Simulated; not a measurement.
# The vacancy V_F in KPF6 (R-3) at charge +1, part 2 of 2

Wanted: the geometry of V_F at charge +1 in KPF6 (R-3), and the states that it brings. We take a cell of 64 host atoms with 1 F taken out.

Plane-wave PAW DFT, PBEsol; relaxation and single points of a defect supercell at fixed charge in a uniform background.

So far: Set-up; Relaxing the atoms, PBEsol.

## (3) Single point on the relaxed structure

Level of this step: plane-wave PAW DFT, PBEsol; single point of a charged defect supercell on the structure relaxed with PBEsol.

This run also reports how far each state near the gap is spread.

File qp1.point/input.yaml:

```yaml
crystal:
  checkpoint: "../qp1.relax.run"
  host: checkpoint
total_charge: 1
basis:
  ecutwfc: 420
  xc_grid: 2
hamiltonian:
  xc: pbesol
kpoints:
  mp_grid: { grid: [1, 1, 1], shift: [0.25, 0.25, 0.25] }
scf:
  occupations: { method: fixed }
  max_iter: 80
output:
  forces: true
  eigenvalues: true
  charged_corrections:
    epsilon: [1.88, 1.88, 1.92]
    static_epsilon: [7.64, 7.64, 5.17]
    defect_position: [0.631754, 0.461405, 0.609064]
  eigenstates: { localisation: true }
  populations: true
  band_densities: [{ bands: [v1, v1] }, { bands: [c1, c1] }]
  write_density: true
  write_potential: true
  volumetric_format: npy
checkpoint:
  read: "../qp1.relax.run"
  write: "../qp1.point.run"
  compress: false
  write_wavefunctions: false
  write_every: 100000
```

On the command line:

```console
$ dft run input.yaml --threads 4 --pin off --max-ram 6594MiB --backend cpu --events-out ev --progress --plain --runs-dir out
```

Numbers of over 12 decimals in the logs are rounded to 6 here.

The program printed:

```text
[...]
crystal.checkpoint: the structure is that of <dir>, a `relax` run, at its step 14: its result, under pbesol at a charge of 1 e; 63 atoms read, 0 with a starting moment; crystal.structure_sha256 for this input is
[...]
Crystal: 63 atoms, lattice volume = 872.244 Å³
Basis set: ecut = 420 eV, 17013 PW (Γ), exchange–correlation on 144×144×144 points (8 copies of the dense FFT grid, shifted against one another)
Bands: 283, of which v1, the nominal top of the filled ones, is band 220 counted from 1 (219 counted from 0)
Symmetry: 1 space group operations
[...]
k-points: 1
[...]
Stability of the state it starts from, as read at its close in the unpolarized treatment: not read negative (Ritz values of 1 − χ₀K, real part plus size of imaginary part, from 1.0 to 1.2, by its mixing steps under no symmetry)
[...]
SCF iter   1: F=—  HF=-55719.748003 eV  |F-HF|=—  |Δ(HF+E_count)|=         —  Δρ=3.10e-6  dr2=5.53e-8  ethr=3.98e-11  ⟨swp⟩=3.0  Hψ=685  notcnv=0
[...]
SCF iter   2: F=-55719.748003 eV  HF=-55719.748003 eV  |F-HF|=6.24e-9  |Δ(HF+E_count)|=   2.50e-9  Δρ=8.66e-7  dr2=8.55e-9  ethr=1.26e-11  ⟨swp⟩=10.0  Hψ=1751  notcnv=0
SCF 1 converged in 2 iterations: F = -55719.748003 eV  dr2 = 8.55e-9
[...]
SCF converged after 2 iterations
Free energy (F): -55719.748003 eV
[...]
Internal energy: -55719.748003 eV  (E = F + TS)
E sigma→0 (E₀):  -55719.748003 eV
Fermi energy:    0.480010 eV
[...]
--- Forces (eV/Å), atoms counted from 1 ---
  atom   1  K      0.00001292     0.00050197     0.00007026
  atom   2  P     -0.00199566    -0.00056338    -0.01142530
  [... 11 atoms left out ...]
  atom  14  F      0.00273671     0.00415040    -0.00012695
  [... 17 atoms left out ...]
  atom  32  F      0.00060325     0.00339757    -0.00236856
  [... 4 atoms left out ...]
  atom  37  F      0.00201181     0.00051982    -0.00212495
  [... 3 atoms left out ...]
  atom  41  K     -0.00039348     0.00040112     0.00070581
  [... 2 atoms left out ...]
  atom  44  F     -0.00284263     0.00007557    -0.00044587
  atom  45  F      0.00198484     0.00094517    -0.00166329
  [... 5 atoms left out ...]
  atom  51  F      0.00205904    -0.00490255    -0.00069901
  [... 4 atoms left out ...]
  atom  56  K      0.00044041     0.00073450     0.00025964
  atom  57  P     -0.00841846     0.00028444     0.00538518
  [... 4 atoms left out ...]
  atom  62  F     -0.00185455     0.00018643     0.00019330
  [... 1 atom left out ...]
  max |Σ_I F_I| component: 1.91e-5 eV/Å
[...]
F Makov-Payne    = n/a  (the rows are of the electrons' constant alone; dft place-levels tells what screens the charge)
[...]
--- Band table (eV) ---
[...]
--- Löwdin populations: 63 sites ---
  site symbol       q [e]
     0      K      8.1688
     1      P      2.5982
  [... 11 atoms left out ...]
    13      F      7.3610
  [... 17 atoms left out ...]
    31      F      7.4125
  [... 4 atoms left out ...]
    36      F      7.4174
  [... 3 atoms left out ...]
    40      K      8.1677
  [... 2 atoms left out ...]
    43      F      7.4609
    44      F      7.4566
  [... 5 atoms left out ...]
    50      F      7.3662
  [... 4 atoms left out ...]
    55      K      8.1690
    56      P      2.5289
  [... 4 atoms left out ...]
    61      F      7.4580
  [... 1 atom left out ...]
  spilling = 0.008647 (of n_electrons = 440.000000)
--- Band densities, each state counted as filled ---
  window                                       electrons  max residual (eV)  cut levels
  bands: [v1, v1]                               2.000000             1.7e-9           0
  bands: [c1, c1]                               2.000000             1.4e-4           0
```

The job ended after 11 s (4 threads of Arm Neoverse V2, shared host; peak memory 1.5 GiB).

From eigenstates.tsv, first k-point; energies on the run's zero. The participation number counts the atoms that a state is spread over, of 63; bands count from 0.

```tsv
spin	band	energy (eV)	occupation	participation	largest share on	share
both	214	0.302	2.00	23.2	F20	0.08
both	215	0.307	2.00	22.4	F61	0.07
both	216	0.316	2.00	23.2	F31	0.09
both	217	0.401	2.00	24.3	F8	0.08
both	218	0.410	2.00	23.2	F39	0.06
both	219	0.480	2.00	34.7	F61	0.05
both	220	7.221	0.00	7.9	P57	0.24
both	221	8.484	0.00	55.6	P2	0.04
both	222	8.854	0.00	30.6	P57	0.08
both	223	8.976	0.00	41.9	P26	0.06
both	224	9.237	0.00	20.0	P2	0.16
```

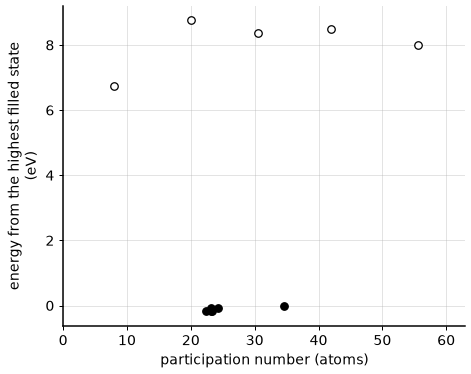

States next to the filling edge at the first k-point: energy against spread. Filled marks are occupied, open marks empty.

Under PBEsol at one point at (¼, ¼, ¼), the highest filled state is spread over 35 of 63 atoms, and the lowest empty one, 6.74 eV above it, is spread over 8 of 63 atoms.

Valence electrons by atom (Löwdin), nearest atoms first, with the excess over far atoms of the same element, which can also hold differences between inequivalent host sites (the log counts sites from 0):

```tsv
atom	distance from the centre (Å)	electrons	excess
F51	1.22	7.366	-0.090
P57	1.77	2.529	-0.069
F14	2.11	7.361	-0.096
F32	2.26	7.413	-0.044
F37	2.47	7.417	-0.039
F44	2.85	7.461	0.004
F45	2.97	7.457	0.000
K56	3.04	8.169	-0.003
```

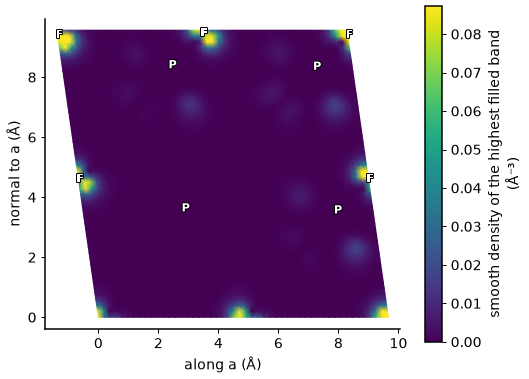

Smooth density of the highest filled band in the ac plane at fractional y = 0.463, through the centre, with atoms of F and P within 0.45 Å of it.

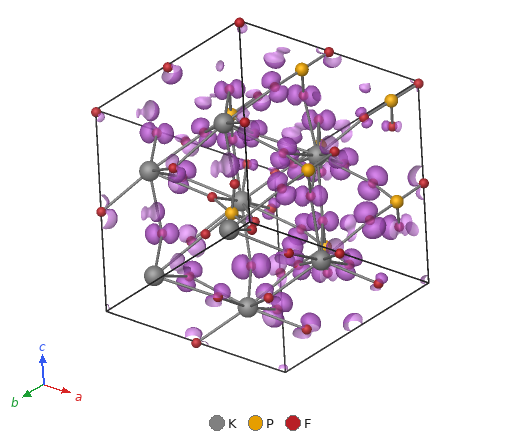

Surface of smooth density of the highest filled band = 0.015 Å⁻³, which holds about 70 % of the integral of its size. Bonds to atoms that aren't drawn are left out.

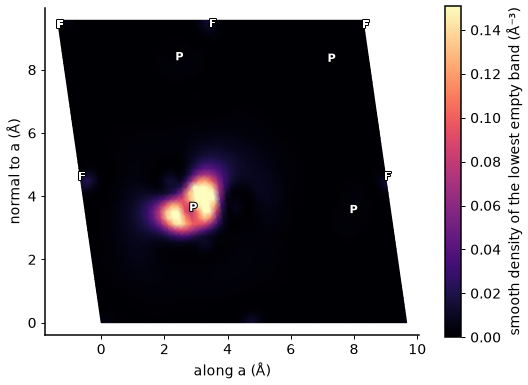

Smooth density of the lowest empty band in the ac plane at fractional y = 0.463, through the centre, with atoms of F and P within 0.45 Å of it.

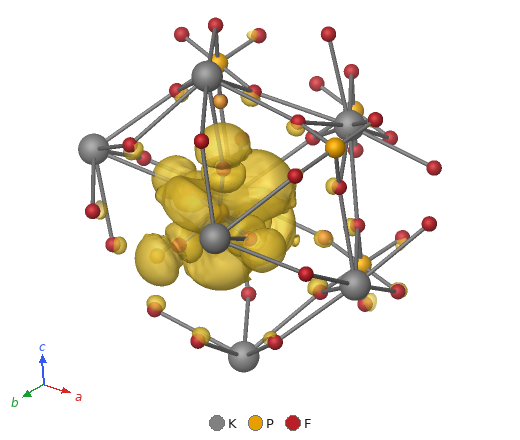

Surface of smooth density of the lowest empty band = 0.0083 Å⁻³, which holds about 70 % of the integral of its size. Atoms within 5.5 Å of the centre are drawn.

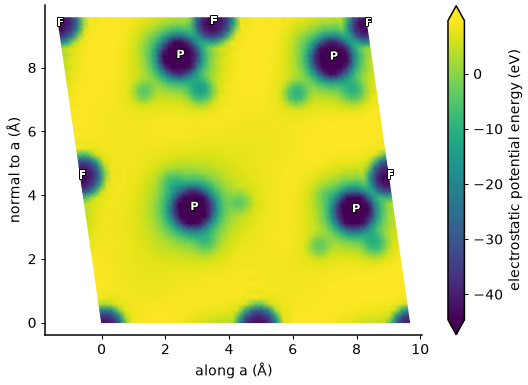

Electrostatic potential energy in the ac plane at fractional y = 0.463, through the centre, with atoms of F and P within 0.45 Å of it. With pseudopotentials it is smooth inside the atoms' cores, unlike the true potential.

From the caveats of place-levels on the PBEsol run of this state at one point at (¼, ¼, ¼), each cut to its opening words:

- charge +1: how wide its charge is, is not read beside other atoms or cores, and a band state would take no correction
- charge +1: its alignment with the host at atomic sites is doubtful: the mean over the far sites moves by +0.1970 eV from their farther parts to their nearer, more than [...]
- charge +1: its displacements don't fall off away from the defect: farther atoms stand 0.068 Å off the host's places

## (4) What came out

| Property | Result |
| --- | --- |
| charge | +1 |
| total moment | none, the run has no spin polarisation |
| energy gained in the first finished relaxation of this state as set up | 4.18 eV, from the randomly displaced start |
| largest displacement from the ideal sites | 1.12 Å |
| atoms nearest to the centre | F 1.22, P 1.77, F 2.11, F 2.26, F 2.47, F 2.85 Å |
| correction by place-levels, image charge and alignment (PBEsol) | 0.26 eV |
| highest filled state at the first k-point | spread over 35 of 63 atoms |
| lowest empty state at the first k-point | 6.74 eV above it, spread over 8 of 63 atoms |

What this shows: At charge +1 the cell relaxes by 4.18 eV from its start (a figure that depends in part on that start) in its first finished relaxation; after the last one (PBEsol) atoms stand up to 1.12 Å from the ideal sites; at the first k-point the highest filled state is spread over 35 of 63 atoms and the lowest empty one lies 6.74 eV above it. place-levels (PBEsol) holds charge +1 at 0 μB, and puts (+1/0) at 4.27 eV above the valence top, with a gap of 7.25 eV. The energy fell by 4.183 eV from the randomly displaced start; against the sites as typed, F51 ends farthest off, by 1.12 Å, once the mean shift is taken out. Limits: one k-point off the zone centre stands for the whole zone; PBEsol makes the gap too small and tends to spread out bound carriers.

[Logs are printed without paths, hosts, clocks, repeated set-up lines and the standing remarks that a program may print on its own settings, such as how far it seeks lower states.]

[Hosts, paths, dates, database ids (printed as entryN), source tags and the programs' standing remarks are cut or masked in the printed files.]

[A defect's name tells the site on which it was built; relaxed atoms can leave that site.]

[For some hosts the program warned that the k-mesh of the response run may be too coarse for force constants and the static dielectric constant; such warnings are not shown here.]
